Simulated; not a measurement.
# Relaxation around Lu on the Mg site in MgF₂

Lu on the Mg site in MgF₂, a crystal with space group P4₂/mnm: charge state +1, in a supercell of 72 atoms. The atoms were relaxed with PBEsol.

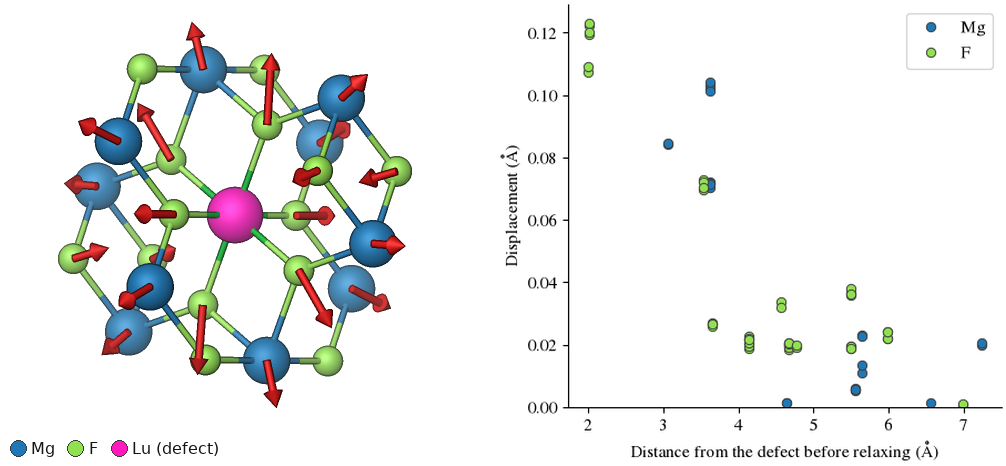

Left: the surroundings of the defect before relaxing, with arrows 12 times as long as the displacements. Right: how far each other atom moves.

The nearest neighbours of the Lu atom are six F. Their distance from it grows from 2.00 to 2.11 Å on average. The largest displacement of another atom is 0.12 Å; beyond 4.6 Å, half the shortest distance between a defect and its periodic image, no atom moves by more than 0.04 Å.

Cost of the run (relaxation of atoms, PBEsol, LuMg23F48, 72 atoms, charge +1, k-mesh 1×1×1, cutoff 420 eV): 94 s of wall time on 4 threads of Arm Neoverse V1, shared host.
